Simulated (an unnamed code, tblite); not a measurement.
**The cluster W₂N₂: charged states by level of theory**

What does removing or adding an electron cost or gain for the cluster W₂N₂? Each charged state is run at several levels.

Computed with the unnamed code, Gaussian basis. Level: as each input shows.

Levels to be run: charge +1 doublet, at the geometry of the singlet (PBE0-D4/def2-TZVP, PBE-D4/def2-TZVP, r2SCAN-D4/def2-TZVP, LC-ωPBE(0.10)/def2-TZVP, LC-ωPBE(0.15)/def2-TZVP, LC-ωPBE(0.20)/def2-TZVP, LC-ωPBE(0.30)/def2-TZVP); charge -1 doublet, at the geometry of the singlet (PBE0-D4/def2-TZVPD, PBE-D4/def2-TZVPD, r2SCAN-D4/def2-TZVPD, LC-ωPBE(0.10)/def2-TZVP, LC-ωPBE(0.15)/def2-TZVP, LC-ωPBE(0.20)/def2-TZVP, LC-ωPBE(0.30)/def2-TZVP); the starting singlet's energies come from earlier runs.

## 1. The relaxed structure

The singlet was relaxed beforehand with PBE-D4/def2-TZVP. At that level it is the lowest of the isomers that a small search found.

4 atoms, charge 0, spin multiplicity 1.

Atoms are counted from 1 here; the program's logs count them from 0.

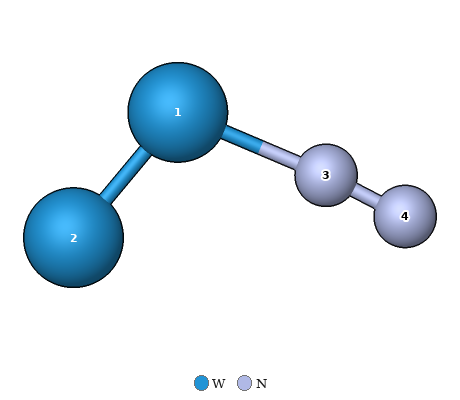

The geometry (tungsten blue, nitrogen light blue); atoms are numbered from 1 in the order of the file.

W takes a core potential in the def2 sets. No spin-orbit coupling is included.

## 2. Charge +1 doublet at the fixed geometry, first pass, PBE0-D4/def2-SVP

The input, in.yaml:

```yaml
crystal:
  periodic: [false, false, false]
  atoms:
    - {symbol: W, position_ang: [-1.261103, -0.027173, -0.117672]}
    - {symbol: W, position_ang: [-0.901862, -2.017390, -0.584309]}
    - {symbol: N, position_ang: [0.559717, 0.826137, 0.256032]}
    - {symbol: N, position_ang: [1.603258, 1.218426, 0.445958]}
basis:
  gaussian: {orbitals: def2-SVP}
total_charge: 1
magnetization: {spin_polarized: true, initial_magnetization: 1}
hamiltonian: {xc: pbe0, dispersion: d4}
output: {orbitals: {seedname: orbitals}}
```

Started as:

```bash
$ dft run in.yaml --threads 4 --pin off --events-out ev --progress --plain --max-ram 3916MiB
```

Standard output:

```text
Functional definition: PBE0
  name "PBE0"
  cite "Adamo & Barone, J. Chem. Phys. 110, 6158 (1999) doi:10.1063/1.478522"
  cite "Perdew, Burke & Ernzerhof, Phys. Rev. Lett. 77, 3865 (1996) doi:10.1103/PhysRevLett.77.3865"
  parent pbe
  parameter a = 0.25
  parameter kappa = 0.804
  parameter beta = 0.06672455060314922
  exchange = (1 - a)*pbe_x(kappa = kappa, mu = beta*pi^2/3) + a*exact_x
  correlation = pbe_c(beta = beta)
918 factors; integrals over basis functions are off by at most 9.7e-4 eV
mean field evaluation 1: about -6590.5883 eV, gradient 6.6e1 eV
mean field evaluation 2: about -5985.3463 eV, gradient 2.5e2 eV
mean field evaluation 4: about -6591.3578 eV, gradient 7.3e1 eV
mean field evaluation 8: about -6613.1803 eV, gradient 2.9e0 eV
mean field evaluation 16: about -6613.7350 eV, gradient 1.4e0 eV
mean field evaluation 32: about -6560.7842 eV, gradient 7.7e2 eV
mean field evaluation 64: about -6561.5078 eV, gradient 6.3e2 eV
mean field evaluation 96: about -6613.5886 eV, gradient 1.2e-4 eV
mean field evaluation 128: about -6613.8761 eV, gradient 3.8e-5 eV
mean field evaluation 160: about -6613.8761 eV, gradient 5.3e-5 eV
mean field evaluation 192: about -6613.6831 eV, gradient 7.1e-1 eV
mean field evaluation 224: about -6613.5857 eV, gradient 2.0e-1 eV
mean field evaluation 256: about -6608.3620 eV, gradient 1.0e1 eV
mean field evaluation 288: about -6613.5252 eV, gradient 3.1e0 eV
mean field -6613.87610632 eV, -243.0554638609 hartree, gradient 2.0e-5 eV, S^2 2.001420; 14 other end points of the search recorded, 0 dependent functions left out
reference -6613.87613897 eV, -243.0554650610 hartree; 21, 20 occupied and 71, 72 virtual orbitals, 918 factors
Total energy: -6613.98124499 eV, -243.0593276358 hartree
```

It took 15 s on 4 threads of AMD EPYC 7R43, shared host.

From the report: HOMO -11.19 eV, LUMO -8.24 eV (over both spins); ⟨S²⟩ 2.001 (pure: 0.75); the next solution that the search met lies 0.288 eV higher. Doubts: spin contamination.

## 3. Charge +1 doublet at the fixed geometry, PBE0-D4/def2-TZVP

start.molden holds the orbitals of an earlier run on this state, given as this run's starting guess.

in.yaml, as its differences from that of step 2:

```diff
@@ -8,3 +8,3 @@
 basis:
-  gaussian: {orbitals: def2-SVP}
+  gaussian: {orbitals: def2-TZVP, initial_orbitals: start.molden}
 total_charge: 1
@@ -12,2 +12,3 @@
 hamiltonian: {xc: pbe0, dispersion: d4}
+scf: {omitted_lower_state_checks: [starts]}
 output: {orbitals: {seedname: orbitals}}
```

Same command.

Standard output:

```text
Functional definition: PBE0
  name "PBE0"
  cite "Adamo & Barone, J. Chem. Phys. 110, 6158 (1999) doi:10.1063/1.478522"
  cite "Perdew, Burke & Ernzerhof, Phys. Rev. Lett. 77, 3865 (1996) doi:10.1103/PhysRevLett.77.3865"
  parent pbe
  parameter a = 0.25
  parameter kappa = 0.804
  parameter beta = 0.06672455060314922
  exchange = (1 - a)*pbe_x(kappa = kappa, mu = beta*pi^2/3) + a*exact_x
  correlation = pbe_c(beta = beta)
these checks for a lower state are left out or cut short: starts
1110 factors; their error is unknown
mean field evaluation 1: about -6616.1020 eV, gradient 7.3e1 eV
mean field evaluation 2: about -6617.8268 eV, gradient 1.7e0 eV
mean field evaluation 4: about -6617.8770 eV, gradient 1.8e-1 eV
mean field evaluation 8: about -6617.8771 eV, gradient 1.9e-5 eV
mean field -6617.87711912 eV, -243.2024983695 hartree, gradient 1.9e-5 eV, S^2 2.026251; 0 other end points of the search recorded, 0 dependent functions left out
reference -6617.87715109 eV, -243.2024995442 hartree; 21, 20 occupied and 121, 122 virtual orbitals, 1110 factors
Total energy: -6617.98225710 eV, -243.2063621190 hartree
Checks for a lower state left out: starts
```

It took 2.6 s on 4 threads of AMD EPYC 7R43, shared host.

From the report: HOMO -11.14 eV, LUMO -8.21 eV (over both spins); ⟨S²⟩ 2.026 (pure: 0.75). Doubts: spin contamination.

## 4. Charge +1 doublet at the fixed geometry, PBE-D4/def2-TZVP

in.yaml, as its differences from that of step 3:

```diff
@@ -11,3 +11,3 @@
 magnetization: {spin_polarized: true, initial_magnetization: 1}
-hamiltonian: {xc: pbe0, dispersion: d4}
+hamiltonian: {xc: pbe, dispersion: d4}
 scf: {omitted_lower_state_checks: [starts]}
```

The command is unchanged.

Standard output:

```text
Functional definition: PBE
  name "PBE"
  cite "Perdew, Burke & Ernzerhof, Phys. Rev. Lett. 77, 3865 (1996) doi:10.1103/PhysRevLett.77.3865"
  parent pbe
  parameter kappa = 0.804
  parameter beta = 0.06672455060314922
  exchange = pbe_x(kappa = kappa, mu = beta*pi^2/3)
  correlation = pbe_c(beta = beta)
these checks for a lower state are left out or cut short: starts
958 factors; their error is unknown
mean field evaluation 1: about -6621.3180 eV, gradient 5.9e0 eV
mean field evaluation 2: about -6621.5559 eV, gradient 7.4e-1 eV
mean field evaluation 4: about -6621.5847 eV, gradient 2.6e-1 eV
mean field evaluation 8: about -6621.5880 eV, gradient 1.6e-5 eV
mean field -6621.58802145 eV, -243.3388715148 hartree, gradient 1.2e-5 eV, S^2 1.268539; 0 other end points of the search recorded, 0 dependent functions left out
reference -6621.58806281 eV, -243.3388730348 hartree; 21, 20 occupied and 121, 122 virtual orbitals, 958 factors
Total energy: -6621.71053403 eV, -243.3433737691 hartree
Checks for a lower state left out: starts
```

It took 2.3 s on 4 threads of AMD EPYC 7R43, shared host.

From the report: HOMO -10.31 eV, LUMO -9.33 eV (over both spins); ⟨S²⟩ 1.269 (pure: 0.75). Doubts: spin contamination.

## 5. Charge +1 doublet at the fixed geometry, r2SCAN-D4/def2-TZVP

in.yaml, as its differences from that of step 4:

```diff
@@ -11,3 +11,3 @@
 magnetization: {spin_polarized: true, initial_magnetization: 1}
-hamiltonian: {xc: pbe, dispersion: d4}
+hamiltonian: {xc: r2scan, dispersion: d4}
 scf: {omitted_lower_state_checks: [starts]}
```

Same command.

Standard output:

```text
Functional definition: r2SCAN
  name "r2SCAN"
  cite "Furness, Kaplan, Ning, Perdew & Sun, J. Phys. Chem. Lett. 11, 8208 (2020) doi:10.1021/acs.jpclett.0c02405"
  cite "Furness, Kaplan, Ning, Perdew & Sun, J. Phys. Chem. Lett. 11, 9248 (2020) doi:10.1021/acs.jpclett.0c03077"
  parent r2scan
  parameter k0 = 0.174
  parameter k1 = 0.065
  parameter a1 = 4.9479
  exchange = r2scan_x(k0 = k0, k1 = k1, a1 = a1)
  correlation = r2scan_c
these checks for a lower state are left out or cut short: starts
958 factors; their error is unknown
mean field evaluation 1: about -6622.4010 eV, gradient 3.5e0 eV
mean field evaluation 2: about -6622.4694 eV, gradient 1.2e-1 eV
mean field evaluation 4: about -6622.4653 eV, gradient 1.8e-3 eV
mean field -6622.46529919 eV, -243.3711108768 hartree, gradient 4.4e-5 eV, S^2 2.024935; 0 other end points of the search recorded, 0 dependent functions left out
reference -6622.46531812 eV, -243.3711115728 hartree; 21, 20 occupied and 121, 122 virtual orbitals, 958 factors
Total energy: -6622.48932264 eV, -243.3719937227 hartree
Checks for a lower state left out: starts
```

Run time: 3.9 s. Hardware: 4 threads of AMD EPYC 7R43, shared host.

Report: HOMO -10.38 eV, LUMO -8.90 eV (over both spins); ⟨S²⟩ 2.025 (pure: 0.75). Doubts: spin contamination.

## 6. Charge +1 doublet at the fixed geometry, LC-ωPBE(0.10)/def2-TZVP

in.yaml, as its differences from that of step 5:

```diff
@@ -11,3 +11,3 @@
 magnetization: {spin_polarized: true, initial_magnetization: 1}
-hamiltonian: {xc: r2scan, dispersion: d4}
+hamiltonian: {xc: {name: LC-wPBE, parameters: {omega: 0.1/bohr}}}
 scf: {omitted_lower_state_checks: [starts]}
```

Launched as before.

Standard output:

```text
Functional definition: LC-wPBE
  name "LC-wPBE"
  cite "Vydrov & Scuseria, J. Chem. Phys. 125, 234109 (2006) doi:10.1063/1.2409292"
  cite "Heyd & Scuseria, J. Chem. Phys. 120, 7274 (2004) doi:10.1063/1.1668634"
  cite "Ernzerhof & Perdew, J. Chem. Phys. 109, 3313 (1998) doi:10.1063/1.476928"
  cite "Perdew, Burke & Ernzerhof, Phys. Rev. Lett. 77, 3865 (1996) doi:10.1103/PhysRevLett.77.3865"
  parent pbe
  parameter omega = 0.4/bohr
  exchange = pbe_x_sr(omega) + exact_x_lr(omega)
  correlation = pbe_c
  with omega = 0.1/bohr from the input
these checks for a lower state are left out or cut short: starts
958 factors; their error is unknown
79 factors; integrals over basis functions are off by at most 7.2e-7 eV
mean field evaluation 1: about -6621.7455 eV, gradient 6.2e0 eV
mean field evaluation 2: about -6621.9599 eV, gradient 5.6e-1 eV
mean field evaluation 4: about -6621.9858 eV, gradient 2.4e-1 eV
mean field evaluation 8: about -6621.9889 eV, gradient 1.6e-5 eV
mean field -6621.98889355 eV, -243.3536032925 hartree, gradient 1.1e-5 eV, S^2 1.303381; 0 other end points of the search recorded, 0 dependent functions left out
reference -6621.98889365 eV, -243.3536032965 hartree; 21, 20 occupied and 121, 122 virtual orbitals, 958 factors
Total energy: -6621.98889365 eV, -243.3536032965 hartree
Checks for a lower state left out: starts
```

It took 4.8 s on 4 threads of AMD EPYC 7R43, shared host.

From the report: HOMO -11.70 eV, LUMO -7.88 eV (over both spins); ⟨S²⟩ 1.303 (pure: 0.75). Doubts: spin contamination.

## 7. Charge +1 doublet at the fixed geometry, LC-ωPBE(0.15)/def2-TZVP

in.yaml, as its differences from that of step 6:

```diff
@@ -11,3 +11,3 @@
 magnetization: {spin_polarized: true, initial_magnetization: 1}
-hamiltonian: {xc: {name: LC-wPBE, parameters: {omega: 0.1/bohr}}}
+hamiltonian: {xc: {name: LC-wPBE, parameters: {omega: 0.15/bohr}}}
 scf: {omitted_lower_state_checks: [starts]}
```

Same command.

Standard output:

```text
Functional definition: LC-wPBE
  name "LC-wPBE"
  cite "Vydrov & Scuseria, J. Chem. Phys. 125, 234109 (2006) doi:10.1063/1.2409292"
  cite "Heyd & Scuseria, J. Chem. Phys. 120, 7274 (2004) doi:10.1063/1.1668634"
  cite "Ernzerhof & Perdew, J. Chem. Phys. 109, 3313 (1998) doi:10.1063/1.476928"
  cite "Perdew, Burke & Ernzerhof, Phys. Rev. Lett. 77, 3865 (1996) doi:10.1103/PhysRevLett.77.3865"
  parent pbe
  parameter omega = 0.4/bohr
  exchange = pbe_x_sr(omega) + exact_x_lr(omega)
  correlation = pbe_c
  with omega = 0.15/bohr from the input
these checks for a lower state are left out or cut short: starts
958 factors; their error is unknown
104 factors; integrals over basis functions are off by at most 6.2e-6 eV
mean field evaluation 1: about -6621.6020 eV, gradient 5.9e0 eV
mean field evaluation 2: about -6621.7382 eV, gradient 3.9e-1 eV
mean field evaluation 4: about -6621.7380 eV, gradient 2.3e-1 eV
mean field evaluation 8: about -6621.7387 eV, gradient 9.7e-5 eV
mean field -6621.73871182 eV, -243.3444092838 hartree, gradient 2.4e-5 eV, S^2 1.531476; 0 other end points of the search recorded, 0 dependent functions left out
reference -6621.73871187 eV, -243.3444092855 hartree; 21, 20 occupied and 121, 122 virtual orbitals, 958 factors
Total energy: -6621.73871187 eV, -243.3444092855 hartree
Checks for a lower state left out: starts
```

Run time: 3.6 s. Hardware: 4 threads of AMD EPYC 7R43, shared host.

Report: HOMO -12.16 eV, LUMO -7.26 eV (over both spins); ⟨S²⟩ 1.531 (pure: 0.75). Doubts: spin contamination.

## 8. Charge +1 doublet at the fixed geometry, LC-ωPBE(0.20)/def2-TZVP

in.yaml, as its differences from that of step 7:

```diff
@@ -11,3 +11,3 @@
 magnetization: {spin_polarized: true, initial_magnetization: 1}
-hamiltonian: {xc: {name: LC-wPBE, parameters: {omega: 0.15/bohr}}}
+hamiltonian: {xc: {name: LC-wPBE, parameters: {omega: 0.2/bohr}}}
 scf: {omitted_lower_state_checks: [starts]}
```

Launched as before.

Standard output:

```text
Functional definition: LC-wPBE
  name "LC-wPBE"
  cite "Vydrov & Scuseria, J. Chem. Phys. 125, 234109 (2006) doi:10.1063/1.2409292"
  cite "Heyd & Scuseria, J. Chem. Phys. 120, 7274 (2004) doi:10.1063/1.1668634"
  cite "Ernzerhof & Perdew, J. Chem. Phys. 109, 3313 (1998) doi:10.1063/1.476928"
  cite "Perdew, Burke & Ernzerhof, Phys. Rev. Lett. 77, 3865 (1996) doi:10.1103/PhysRevLett.77.3865"
  parent pbe
  parameter omega = 0.4/bohr
  exchange = pbe_x_sr(omega) + exact_x_lr(omega)
  correlation = pbe_c
  with omega = 0.2/bohr from the input
these checks for a lower state are left out or cut short: starts
958 factors; their error is unknown
165 factors; integrals over basis functions are off by at most 4.8e-6 eV
mean field evaluation 1: about -6621.2261 eV, gradient 5.6e0 eV
mean field evaluation 2: about -6621.3006 eV, gradient 1.9e-1 eV
mean field evaluation 4: about -6621.2863 eV, gradient 3.4e-2 eV
mean field evaluation 8: about -6621.2863 eV, gradient 2.3e-5 eV
mean field -6621.28632143 eV, -243.3277842433 hartree, gradient 5.2e-5 eV, S^2 1.795739; 0 other end points of the search recorded, 0 dependent functions left out
reference -6621.28632145 eV, -243.3277842443 hartree; 21, 20 occupied and 121, 122 virtual orbitals, 958 factors
Total energy: -6621.28632145 eV, -243.3277842443 hartree
Checks for a lower state left out: starts
```

It took 3.6 s on 4 threads of AMD EPYC 7R43, shared host.

HOMO -12.50 eV, LUMO -6.76 eV (over both spins); ⟨S²⟩ 1.796 (pure: 0.75). Doubts: spin contamination.

## 9. Charge +1 doublet at the fixed geometry, LC-ωPBE(0.30)/def2-TZVP

in.yaml, as its differences from that of step 8:

```diff
@@ -11,3 +11,3 @@
 magnetization: {spin_polarized: true, initial_magnetization: 1}
-hamiltonian: {xc: {name: LC-wPBE, parameters: {omega: 0.2/bohr}}}
+hamiltonian: {xc: {name: LC-wPBE, parameters: {omega: 0.3/bohr}}}
 scf: {omitted_lower_state_checks: [starts]}
```

Same command.

Standard output:

```text
Functional definition: LC-wPBE
  name "LC-wPBE"
  cite "Vydrov & Scuseria, J. Chem. Phys. 125, 234109 (2006) doi:10.1063/1.2409292"
  cite "Heyd & Scuseria, J. Chem. Phys. 120, 7274 (2004) doi:10.1063/1.1668634"
  cite "Ernzerhof & Perdew, J. Chem. Phys. 109, 3313 (1998) doi:10.1063/1.476928"
  cite "Perdew, Burke & Ernzerhof, Phys. Rev. Lett. 77, 3865 (1996) doi:10.1103/PhysRevLett.77.3865"
  parent pbe
  parameter omega = 0.4/bohr
  exchange = pbe_x_sr(omega) + exact_x_lr(omega)
  correlation = pbe_c
  with omega = 0.3/bohr from the input
these checks for a lower state are left out or cut short: starts
958 factors; their error is unknown
211 factors; integrals over basis functions are off by at most 5.2e-5 eV
mean field evaluation 1: about -6620.0196 eV, gradient 5.3e0 eV
mean field evaluation 2: about -6620.1198 eV, gradient 2.1e-1 eV
mean field evaluation 4: about -6620.1038 eV, gradient 2.1e-1 eV
mean field evaluation 8: about -6620.1038 eV, gradient 2.6e-5 eV
mean field -6620.10383745 eV, -243.2843287586 hartree, gradient 2.6e-5 eV, S^2 2.217667; 0 other end points of the search recorded, 0 dependent functions left out
reference -6620.10383746 eV, -243.2843287590 hartree; 21, 20 occupied and 121, 122 virtual orbitals, 958 factors
Total energy: -6620.10383746 eV, -243.2843287590 hartree
Checks for a lower state left out: starts
```

Wall time 3.7 s (4 threads of AMD EPYC 7R43, shared host).

HOMO -13.04 eV, LUMO -6.08 eV (over both spins); ⟨S²⟩ 2.218 (pure: 0.75). Doubts: spin contamination.

## 10. Vertical ionisation energy

Charged state less starting state, singlet to doublet; the starting state's energies are those of its earlier runs.

```tsv
level	vertical ionisation energy (eV)	time
PBE-D4/def2-TZVP†	+6.65	3.3 s
r2SCAN-D4/def2-TZVP†	+6.05	6.1 s
PBE0-D4/def2-TZVP†	+5.91	4.1 s
```

Times add the two runs; a level without a time comes out of a correlated run. † marks a level with a doubtful state (flagged, unstable, out of aufbau order, or strongly spin-contaminated); such levels are left out of the summary.

## 11. Charge -1 doublet at the fixed geometry, first pass, PBE0-D4/def2-SVP

The input, in.yaml:

```yaml
crystal:
  periodic: [false, false, false]
  atoms:
    - {symbol: W, position_ang: [-1.261103, -0.027173, -0.117672]}
    - {symbol: W, position_ang: [-0.901862, -2.017390, -0.584309]}
    - {symbol: N, position_ang: [0.559717, 0.826137, 0.256032]}
    - {symbol: N, position_ang: [1.603258, 1.218426, 0.445958]}
basis:
  gaussian: {orbitals: def2-SVP}
total_charge: -1
magnetization: {spin_polarized: true, initial_magnetization: 1}
hamiltonian: {xc: pbe0, dispersion: d4}
output: {orbitals: {seedname: orbitals}}
```

Same command.

Standard output:

```text
Functional definition: PBE0
  name "PBE0"
  cite "Adamo & Barone, J. Chem. Phys. 110, 6158 (1999) doi:10.1063/1.478522"
  cite "Perdew, Burke & Ernzerhof, Phys. Rev. Lett. 77, 3865 (1996) doi:10.1103/PhysRevLett.77.3865"
  parent pbe
  parameter a = 0.25
  parameter kappa = 0.804
  parameter beta = 0.06672455060314922
  exchange = (1 - a)*pbe_x(kappa = kappa, mu = beta*pi^2/3) + a*exact_x
  correlation = pbe_c(beta = beta)
918 factors; integrals over basis functions are off by at most 9.7e-4 eV
mean field evaluation 1: about -6607.6979 eV, gradient 5.2e1 eV
mean field evaluation 2: about -6380.5884 eV, gradient 1.6e2 eV
mean field evaluation 4: about -6615.4907 eV, gradient 3.6e1 eV
mean field evaluation 8: about -6620.7152 eV, gradient 1.7e0 eV
mean field evaluation 16: about -6620.9592 eV, gradient 2.4e-1 eV
mean field evaluation 32: about -6537.0866 eV, gradient 6.2e2 eV
mean field evaluation 64: about -6549.3629 eV, gradient 6.8e2 eV
mean field evaluation 96: about -6621.2127 eV, gradient 6.1e-3 eV
mean field evaluation 128: about -6621.2016 eV, gradient 5.9e-2 eV
mean field evaluation 160: about -6618.9201 eV, gradient 6.9e0 eV
mean field evaluation 192: about -6610.6323 eV, gradient 4.1e1 eV
mean field evaluation 224: about -6620.8946 eV, gradient 8.9e-4 eV
mean field evaluation 256: about -6621.2104 eV, gradient 3.4e-1 eV
mean field evaluation 288: about -6619.5788 eV, gradient 5.9e0 eV
mean field evaluation 320: about -6620.7786 eV, gradient 1.4e0 eV
mean field -6621.21274570 eV, -243.3250803852 hartree, gradient 1.2e-5 eV, S^2 2.209306; 18 other end points of the search recorded, 0 dependent functions left out
reference -6621.21277522 eV, -243.3250814702 hartree; 22, 21 occupied and 70, 71 virtual orbitals, 918 factors
Total energy: -6621.34739678 eV, -243.3300287212 hartree
```

It took 19 s on 4 threads of AMD EPYC 7R43, shared host.

Report: HOMO 0.50 eV, LUMO 2.25 eV (over both spins); ⟨S²⟩ 2.209 (pure: 0.75); the next solution that the search met lies 0.010 eV higher. Doubts: spin contamination, highest occupied level lies above zero.

## 12. Charge -1 doublet at the fixed geometry, PBE0-D4/def2-TZVPD

in.yaml, as its differences from that of step 11:

```diff
@@ -8,3 +8,3 @@
 basis:
-  gaussian: {orbitals: def2-SVP}
+  gaussian: {orbitals: def2-TZVPD, initial_orbitals: start.molden}
 total_charge: -1
@@ -12,2 +12,3 @@
 hamiltonian: {xc: pbe0, dispersion: d4}
+scf: {omitted_lower_state_checks: [starts]}
 output: {orbitals: {seedname: orbitals}}
```

The command is unchanged.

Standard output:

```text
Functional definition: PBE0
  name "PBE0"
  cite "Adamo & Barone, J. Chem. Phys. 110, 6158 (1999) doi:10.1063/1.478522"
  cite "Perdew, Burke & Ernzerhof, Phys. Rev. Lett. 77, 3865 (1996) doi:10.1103/PhysRevLett.77.3865"
  parent pbe
  parameter a = 0.25
  parameter kappa = 0.804
  parameter beta = 0.06672455060314922
  exchange = (1 - a)*pbe_x(kappa = kappa, mu = beta*pi^2/3) + a*exact_x
  correlation = pbe_c(beta = beta)
these checks for a lower state are left out or cut short: starts
1190 factors; their error is unknown
mean field evaluation 1: about -6623.3666 eV, gradient 7.6e1 eV
mean field evaluation 2: about -6625.2435 eV, gradient 2.2e0 eV
mean field evaluation 4: about -6625.3432 eV, gradient 1.8e-1 eV
mean field evaluation 8: about -6625.3435 eV, gradient 4.7e-5 eV
mean field -6625.34348132 eV, -243.4768821194 hartree, gradient 9.7e-6 eV, S^2 2.277231; 0 other end points of the search recorded, 0 dependent functions left out
reference -6625.34351888 eV, -243.4768834996 hartree; 22, 21 occupied and 138, 139 virtual orbitals, 1190 factors
Total energy: -6625.47814043 eV, -243.4818307506 hartree
Checks for a lower state left out: starts
```

It took 3.7 s on 4 threads of AMD EPYC 7R43, shared host.

From the report: HOMO 0.33 eV, LUMO 2.13 eV (over both spins); ⟨S²⟩ 2.277 (pure: 0.75). Doubts: spin contamination, highest occupied level lies above zero.

[end of part 1 of 2]
